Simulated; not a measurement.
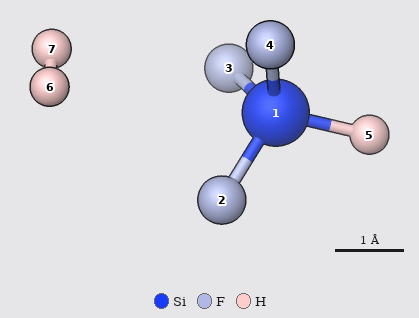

Fig. 1: The starting structure (ball-and-stick view, seen at a tilt; atoms are numbered from 1 in the order of the input). Bond lengths as drawn: F–Si 1.57 Å, H–H 0.75 Å and H–Si 1.46 Å.

# SiH$_{3}$F$_{3}$: nudged elastic band

SiH$_{3}$F$_{3}$, computed with RKS PBE0-D4/def2-SVP.

Figures and captions count atoms from 1; the log counts them from 0 in places.

**Input**
```yaml
crystal:
  periodic: [false, false, false]
  atoms:
    - {symbol: Si, position_ang: [0.193034, 0.943587, -0.323431]}
    - {symbol: F, position_ang: [1.514128, 0.138552, -0.038785]}
    - {symbol: F, position_ang: [-0.671529, 0.128898, -1.354583]}
    - {symbol: F, position_ang: [-0.616262, 1.059289, 1.020002]}
    - {symbol: H, position_ang: [0.504590, 2.270409, -0.850702]}
    - {symbol: H, position_ang: [-0.146031, -2.268442, 0.972348]}
    - {symbol: H, position_ang: [-0.777929, -2.272292, 0.575150]}
basis:
  gaussian: {orbitals: def2-SVP}
hamiltonian: {xc: pbe0, dispersion: d4}
neb:
  images: 5
  climbing: true
  max_iterations: 40
  initial_path: idpp
  final_atoms:
    - {symbol: Si, position_ang: [-0.640457, 0.240920, -0.605993]}
    - {symbol: F, position_ang: [2.038722, -0.940729, 1.266342]}
    - {symbol: F, position_ang: [-1.993030, 1.024278, -0.854245]}
    - {symbol: F, position_ang: [-0.282043, 0.423335, 0.946236]}
    - {symbol: H, position_ang: [0.432295, 0.868625, -1.394025]}
    - {symbol: H, position_ang: [1.305569, -0.423434, 1.494777]}
    - {symbol: H, position_ang: [-0.861057, -1.192995, -0.853091]}
```

Machine: 2 CPU threads, shared host.

Launched with:
```bash
dft run in.yaml --threads 2 --pin off --events-out ev --progress --plain --max-ram 4352MiB
```

**Log**
```
Functional definition: PBE0
  name "PBE0"
  cite "Adamo & Barone, J. Chem. Phys. 110, 6158 (1999) doi:10.1063/1.478522"
  cite "Perdew, Burke & Ernzerhof, Phys. Rev. Lett. 77, 3865 (1996) doi:10.1103/PhysRevLett.77.3865"
  parent pbe
  parameter a = 0.25
  parameter kappa = 0.804
  parameter beta = 0.06672455060314922
  exchange = (1 - a)*pbe_x(kappa = kappa, mu = beta*pi^2/3) + a*exact_x
  correlation = pbe_c(beta = beta)
741 factors; integrals over basis functions are off by at most 4.5e-4 eV
mean field evaluation 1: about -16057.9839 eV, gradient 4.5e1 eV
mean field evaluation 2: about -16055.3537 eV, gradient 6.2e1 eV
mean field evaluation 4: about -16060.9510 eV, gradient 1.3e-1 eV
mean field evaluation 8: about -16060.9497 eV, gradient 2.2e-3 eV
mean field -16060.94967354 eV, -590.2290140000 hartree, gradient 4.6e-5 eV, S^2 0.000000; 0 other end points of the search recorded, 0 dependent functions left out
the calculation of the forces begins
reference -16060.94969484 eV, -590.2290147827 hartree; 22, 22 occupied and 53, 53 virtual orbitals, 741 factors
741 factors; integrals over basis functions are off by at most 1.4e-3 eV
mean field evaluation 16: about -16059.8861 eV, gradient 1.4e0 eV
mean field -16059.90722492 eV, -590.1907047197 hartree, gradient 5.3e-5 eV, S^2 0.000000; 0 other end points of the search recorded, 0 dependent functions left out
[... from here on the field's lines of each further geometry are left out, up to the last ...]
WARN: NEB end point (image 0): max|allowed force component| = 9.477e-1 eV/Å (the criterion of neb.relax_end_points is 1.000e-2). That is over neb.f_tol: it is no minimum, so the barrier can be far off. Relax it first
WARN: NEB end point (image 6): max|allowed force component| = 1.007e0 eV/Å (the criterion of neb.relax_end_points is 1.000e-2). That is over neb.f_tol: it is no minimum, so the barrier can be far off. Relax it first
NEB iter   1: max|band force component| = 6.256e0 eV/Å  barrier→ = 9.3524 eV  barrier← = 8.3016 eV  Δτ_max = 0.2000 Å  (179 SCF iters)
NEB iter   2: max|band force component| = 5.382e0 eV/Å  barrier→ = 7.2971 eV  barrier← = 6.2463 eV  Δτ_max = 0.2000 Å  (157 SCF iters)
NEB iter   3: max|band force component| = 2.440e1 eV/Å  barrier→ = 5.0600 eV  barrier← = 4.0092 eV  Δτ_max = 0.1011 Å  (151 SCF iters)
NEB iter   4: max|band force component| = 8.716e0 eV/Å  barrier→ = 4.2419 eV  barrier← = 3.1912 eV  Δτ_max = 0.2000 Å  (136 SCF iters)
NEB iter   5: max|band force component| = 4.021e0 eV/Å  barrier→ = 3.1554 eV  barrier← = 2.1047 eV  Δτ_max = 0.2000 Å  (138 SCF iters)
NEB iter   6: max|band force component| = 3.058e0 eV/Å  barrier→ = 2.2865 eV  barrier← = 1.2358 eV  Δτ_max = 0.1048 Å  (145 SCF iters)
NEB iter   7: max|band force component| = 8.832e-1 eV/Å  barrier→ = 1.9306 eV  barrier← = 0.8799 eV  Δτ_max = 0.1969 Å  (123 SCF iters)
NEB iter   8: max|band force component| = 8.358e-1 eV/Å  barrier→ = 1.8136 eV  barrier← = 0.7629 eV  Δτ_max = 0.1462 Å  (124 SCF iters)
NEB iter   9: max|band force component| = 7.640e-1 eV/Å  barrier→ = 1.6794 eV  barrier← = 0.6287 eV  Δτ_max = 0.1919 Å  (122 SCF iters)
NEB iter  10: max|band force component| = 9.098e-1 eV/Å  barrier→ = 1.8184 eV  barrier← = 0.7676 eV  CI = image 3  Δτ_max = 0.1994 Å  (120 SCF iters)
NEB iter  11: max|band force component| = 2.186e0 eV/Å  barrier→ = 2.5493 eV  barrier← = 1.4985 eV  CI = image 3  Δτ_max = 0.1010 Å  (126 SCF iters)
NEB iter  12: max|band force component| = 2.095e0 eV/Å  barrier→ = 2.4183 eV  barrier← = 1.3676 eV  CI = image 3  Δτ_max = 0.1943 Å  (123 SCF iters)
NEB iter  13: max|band force component| = 1.199e0 eV/Å  barrier→ = 2.2678 eV  barrier← = 1.2170 eV  CI = image 3  Δτ_max = 0.1091 Å  (121 SCF iters)
NEB iter  14: max|band force component| = 5.956e-1 eV/Å  barrier→ = 2.2191 eV  barrier← = 1.1684 eV  CI = image 3  Δτ_max = 0.0325 Å  (126 SCF iters)
NEB iter  15: max|band force component| = 1.121e-1 eV/Å  barrier→ = 2.1998 eV  barrier← = 1.1491 eV  CI = image 3  Δτ_max = 0.0170 Å  (124 SCF iters)
NEB iter  16: max|band force component| = 8.235e-2 eV/Å  barrier→ = 2.1963 eV  barrier← = 1.1456 eV  CI = image 3  Δτ_max = 0.0220 Å  (115 SCF iters)
NEB iter  17: max|band force component| = 1.058e-1 eV/Å  barrier→ = 2.1924 eV  barrier← = 1.1417 eV  CI = image 3  Δτ_max = 0.0110 Å  (119 SCF iters)
NEB iter  18: max|band force component| = 8.915e-2 eV/Å  barrier→ = 2.1910 eV  barrier← = 1.1402 eV  CI = image 3  Δτ_max = 0.0221 Å  (112 SCF iters)
NEB iter  19: max|band force component| = 4.726e-2 eV/Å  barrier→ = 2.1876 eV  barrier← = 1.1368 eV  CI = image 3  Δτ_max = 0.0217 Å  (112 SCF iters)
NEB iter  20: max|band force component| = 5.320e-2 eV/Å  barrier→ = 2.1851 eV  barrier← = 1.1343 eV  CI = image 3  Δτ_max = 0.0441 Å  (27 SCF iters)
NEB iter  21: max|band force component| = 5.849e-2 eV/Å  barrier→ = 2.1832 eV  barrier← = 1.1325 eV  CI = image 3  Δτ_max = 0.0441 Å  (115 SCF iters)
NEB iter  22: max|band force component| = 5.085e-2 eV/Å  barrier→ = 2.1819 eV  barrier← = 1.1312 eV  CI = image 3  Δτ_max = 0.0441 Å  (111 SCF iters)
NEB iter  23: max|band force component| = 5.169e-2 eV/Å  barrier→ = 2.1813 eV  barrier← = 1.1305 eV  CI = image 3  Δτ_max = 0.0221 Å  (112 SCF iters)
the calculation of the forces begins
reference -16059.95613451 eV, -590.1925021141 hartree; 22, 22 occupied and 53, 53 virtual orbitals, 743 factors
these checks for a lower state are left out or cut short: stability, starts, cluster_reference, orbital_swaps, neighbouring_geometries, increment
744 factors; integrals over basis functions are off by at most 1.4e-3 eV
mean field -16058.78264650 eV, -590.1493772252 hartree, gradient 8.2e-7 eV, S^2 0.000000; 0 other end points of the search recorded, 0 dependent functions left out
the calculation of the forces begins
reference -16058.78266570 eV, -590.1493779305 hartree; 22, 22 occupied and 53, 53 virtual orbitals, 744 factors
NEB iter  24: max|band force component| = 3.461e-2 eV/Å  barrier→ = 2.1811 eV  barrier← = 1.1303 eV  CI = image 3  Δτ_max = 0.0000 Å  (950 SCF iters)
```

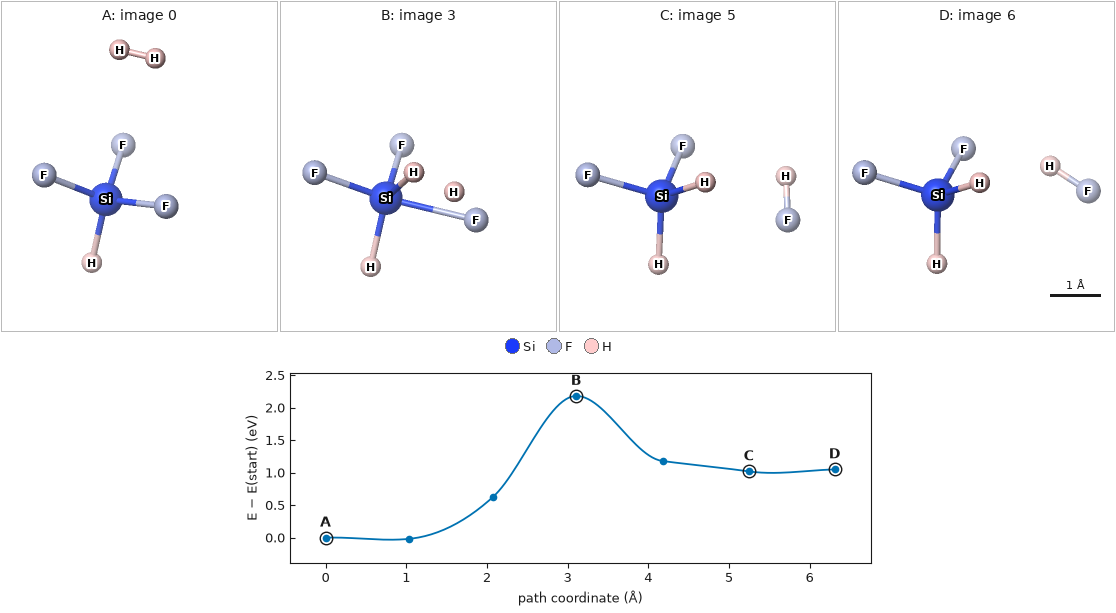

Fig. 2: Images of the last band (counted from 0; ball-and-stick, seen at a tilt) above the energy along the path; the line is a cubic interpolation that uses the forces. The highest image is number 3, 2.181 eV above the start and 1.130 eV above the end (the climbing image); the end lies 1.051 eV above the start. The path is 6.31 Å long. The band converged in 24 iterations. The end points carry forces over 0.1 eV/Å, so they aren't fully relaxed minima and the barriers are approximate.

```
Total energy: -16058.84608420 eV, -590.1517085175 hartree
Atom 0 at    -0.198992     0.335196    -0.160200 Å, force     0.008917    -0.003412     0.001343 eV/Å
Atom 1 at     1.319901    -0.131515     0.851316 Å, force    -0.004747     0.000931    -0.003502 eV/Å
Atom 2 at    -1.446776     0.061227    -1.164422 Å, force    -0.003327     0.000553     0.000441 eV/Å
Atom 3 at    -0.950679     0.862595     1.157523 Å, force    -0.002384     0.001944     0.001227 eV/Å
Atom 4 at     0.608709     1.274931    -0.948458 Å, force    -0.000197    -0.000615     0.000522 eV/Å
Atom 5 at     0.719613    -1.065920     0.409411 Å, force     0.000280     0.000002     0.002734 eV/Å
Atom 6 at    -0.051776    -1.336513    -0.145170 Å, force     0.001457     0.000597    -0.002766 eV/Å
Dipole moment:     0.260029    -0.231949    -0.138942 e Å
```

**The last band as extended XYZ (Å, eV, eV/Å)**
```
7
Properties=species:S:1:pos:R:3:forces:R:3 image=0 energy=-16061.02713
Si    0.1930    0.9436   -0.3234    0.2210   0.9477  -0.3728
F     1.5141    0.1386   -0.0388    0.9210  -0.5753   0.2095
F    -0.6715    0.1289   -1.3546   -0.6127  -0.5827  -0.7139
F    -0.6163    1.0593    1.0200   -0.5650   0.0711   0.9381
H     0.5046    2.2704   -0.8507    0.0289   0.1180  -0.0492
H    -0.1460   -2.2684    0.9723    0.4530   0.0132   0.2769
H    -0.7779   -2.2723    0.5752   -0.4462   0.0081  -0.2886
7
Properties=species:S:1:pos:R:3:forces:R:3 image=1 energy=-16061.04524
Si    0.0546    0.8959   -0.1942    0.0031   0.0421   0.0040
F     1.3179    0.0595    0.3202    0.0051  -0.0034  -0.0470
F    -0.9317   -0.0481   -1.0273    0.0451  -0.0082  -0.0167
F    -0.7416    1.3980    1.0979   -0.0011   0.0519  -0.0099
H     0.5099    2.0050   -1.0358   -0.0230   0.0693   0.0197
H     0.2246   -2.1079    0.6029   -0.0155  -0.0789   0.0232
H    -0.4336   -2.2024    0.2362   -0.0136  -0.0727   0.0267
7
Properties=species:S:1:pos:R:3:forces:R:3 image=2 energy=-16060.40324
Si   -0.0382    0.6545   -0.0990    0.1406   0.3760   0.0836
F     1.2888    0.0338    0.5993   -0.0674   0.2240  -0.2119
F    -1.1878   -0.0846   -0.9577    0.3750  -0.2160   0.1229
F    -0.8520    1.1822    1.1734   -0.0390   0.2678  -0.0117
H     0.5518    1.5780   -1.0592   -0.0941   0.4415  -0.0143
H     0.4368   -1.6109    0.3662   -0.2640  -0.6070  -0.0451
H    -0.1996   -1.7530   -0.0230   -0.0510  -0.4864   0.0765
7
Properties=species:S:1:pos:R:3:forces:R:3 image=3 energy=-16058.84606
Si   -0.1990    0.3352   -0.1602    0.0089  -0.0034   0.0013
F     1.3199   -0.1315    0.8513   -0.0047   0.0009  -0.0035
F    -1.4468    0.0612   -1.1644   -0.0033   0.0006   0.0004
F    -0.9507    0.8626    1.1575   -0.0024   0.0019   0.0012
H     0.6087    1.2749   -0.9485   -0.0002  -0.0006   0.0005
H     0.7196   -1.0659    0.4094    0.0003   0.0000   0.0027
H    -0.0518   -1.3365   -0.1452    0.0015   0.0006  -0.0028
7
Properties=species:S:1:pos:R:3:forces:R:3 image=4 energy=-16059.84745
Si   -0.4996    0.2363   -0.4005   -0.0621  -0.0250  -0.0507
F     1.6057   -0.1474    1.0826    0.0753  -0.0291   0.0439
F    -1.7537    0.1924   -1.4143   -0.0755   0.0581  -0.0452
F    -1.0848    0.6960    1.0276   -0.0016  -0.0137  -0.0178
H     0.4661    1.2201   -0.9247   -0.0148  -0.0232  -0.0013
H     1.3170   -1.0162    0.9445    0.1154   0.0002   0.1138
H    -0.0507   -1.1811   -0.3152   -0.0367   0.0327  -0.0427
7
Properties=species:S:1:pos:R:3:forces:R:3 image=5 energy=-16060.00709
Si   -0.4923    0.1189   -0.5300    0.0021  -0.0127  -0.0291
F     1.7417   -0.1786    0.9264    0.0360  -0.0374  -0.0093
F    -1.8927    0.1825   -1.3312   -0.0337   0.0318   0.0244
F    -0.8673    0.2933    1.0445    0.0634  -0.0569  -0.0010
H     0.3276    1.2628   -0.9733   -0.0066  -0.0043  -0.0202
H     1.1315   -0.4374    1.5717   -0.0511   0.0924   0.1190
H     0.0515   -1.2416   -0.7081   -0.0100  -0.0129  -0.0838
7
Properties=species:S:1:pos:R:3:forces:R:3 image=6 energy=-16059.97638
Si   -0.5504   -0.0357   -0.7289    0.9798  -0.1039  -0.4879
F     1.9616    0.0412    1.6720   -0.0954  -0.0049  -0.1108
F    -2.0410    0.0051   -1.2591   -0.9919   0.0272  -0.3525
F    -0.6256    0.1159    0.8657    0.0102   0.0925   1.0069
H     0.1822    1.1255   -1.2589    0.0719   0.0917  -0.0578
H     1.0401    0.1007    1.7396   -0.0345   0.0059   0.0412
H     0.0331   -1.3527   -1.0303    0.0600  -0.1085  -0.0392
```

**Key numbers**

| quantity | value |
| --- | --- |
| outcome | converged |
| highest image above the start | 2.181 eV |
| highest image above the end | 1.130 eV |
| dipole moment (one image of the band) | 1.80 D |
| wall time | 2.5 min (CPU time 4.7 min) |
| peak memory | 0.35 GiB |
